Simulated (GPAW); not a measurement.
# A resonance of the Se K edge of Cu2Se (Fm-3m) against bond length

The cell was scaled uniformly, with the atoms at fixed fractional places, and the Se K spectrum of atom 1 (8 Cu at 2.51 Å (cubic, site symmetry m-3m) at V × 1) was computed each time (GPAW, LDA, excited-electron core hole (neutral cell), 12-atom cell with 5.8 Å between holes, 5×5×5 k points, dipole transitions, Gaussian full width 2.33 eV up to 4 eV, rising linearly to 3.5 eV at 25 eV). One of the maxima over 12 eV that can be followed through the series is drawn at random; its energy counts from each run's own zero, the lowest empty level, and is refined by a parabola through three grid points.

| volume | nearest distance R (Å) | maximum (eV) |
| --- | --- | --- |
| V × 0.91 | 2.435 | 13.80 |
| V × 0.94 | 2.461 | 13.49 |
| V × 1 | 2.512 | ? |
| V × 1.06 | 2.562 | 12.70 |

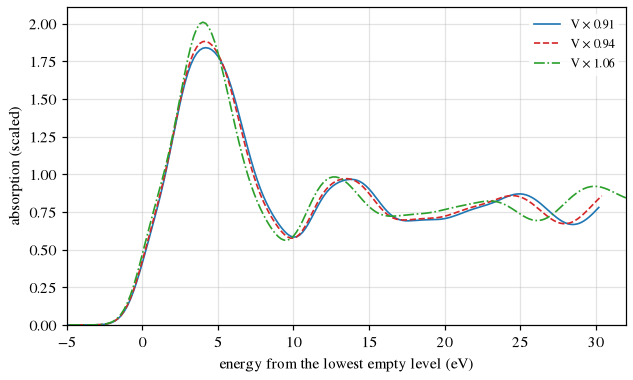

The spectra of the runs whose value is given.

Q: A scattering resonance should follow E = a + b/R². Fit this to the given rows and predict the maximum at V × 1.

With x = 1/R²: 0.16866, 0.16511 and 0.15235 Å⁻², mean 0.16204; the mean of E is 13.330 eV. Σ(x − x̄)(E − Ē) = 0.009707 and Σ(x − x̄)² = 0.0001471, so b = 66.0 eV Å² and a = 13.330 − 66.0 × 0.16204 = 2.64 eV. The line passes the given rows within 0.04 eV. At R = 2.512 Å, x = 0.15847 and E = 13.09 eV. The run gives 13.11 eV: the interpolation misses by -0.02 eV, against a total move of 1.10 eV over the series. The offset a shouldn't be read as the rule's energy origin: the zero itself moves with volume. Over so small a range of R any smooth trend fits this form. The script folds with a Gaussian, whereas the core hole's own line is a Lorentzian, so the onset is too steep and the first peak too high. The unit cell's mesh shows no gap over 0.35 eV. That is right for a metallic compound; for a small-gap or correlated insulator it would be the fault of the functional or of the assumed magnetic order, and the hole would be screened too well.

Wall times in the study that this comes from, which may hold more runs than are used here (GPAW, LDA, Cu2Se, cutoff 430 eV), all on 2 MPI ranks of Arm Neoverse V1, shared host:

| run | atoms | k-mesh | spectrum's k-mesh | empty bands | core hole | wall time |
| --- | --- | --- | --- | --- | --- | --- |
| SCF | 3 | 7×7×7 | – | – | – | 6.5 s |
| core-level spectrum | 12 | 4×4×4 | 5×5×5 | 119 | XCH | 2.6 min |
| core-level spectrum | 12 | 5×5×5 | 5×5×5 | 109 | XCH | 2.3 min |
| core-level spectrum | 12 | 5×5×5 | 5×5×5 | 112 | XCH | 2.4 min |
| core-level spectrum | 12 | 4×4×4 | 5×5×5 | 126 | XCH | 2.9 min |

[Hosts, paths, dates, database ids (printed as entryN), source tags and the programs' standing remarks are cut or masked in the printed files.]

[Lists of maxima count a maximum above −3 eV only where it reaches 4 % of the highest in the window and stands out from its surroundings by 2 % of it (1.5 % where it reaches 55 %); shoulders and weaker maxima are passed over, and of the rest the first, up to two pre-edge ones and the few strongest are named.]
